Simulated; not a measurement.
# Atoms in GaSe

GaSe in the trigonal space group R3m, with a = 3.747 Å and c = 24.501 Å. The picture shows the structure after relaxing cell and atoms with PBEsol.

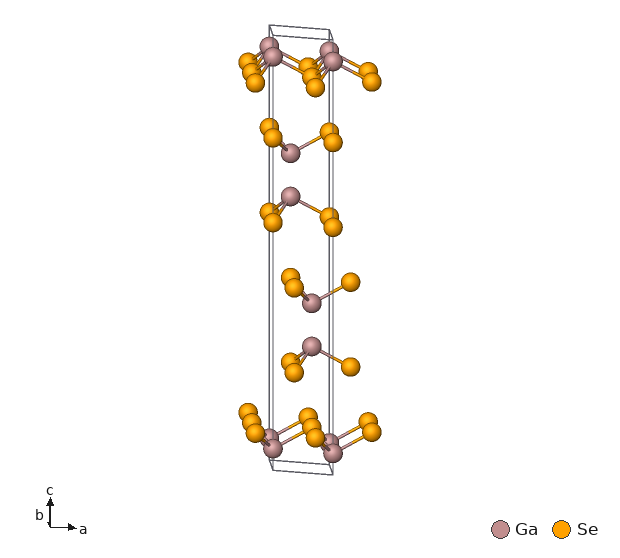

The frame is the conventional cell. Atoms beyond the cell are drawn where they complete the neighbours of those inside.

Each Ga has three Se neighbours, 2.46 Å away. Each Se is bound to three Ga. The bonds drawn link the atoms into layers; none run from one layer to the next.

With 6 formula units in a cell of 297.9 Å³ the density is 4.97 g/cm³.

Run time: 6 s on 8 threads of Intel Xeon Platinum 8488C (Sapphire Rapids), shared host (cell relaxation, PBEsol, GaSe, 4 atoms, k-mesh 9×9×9, cutoff 420 eV).
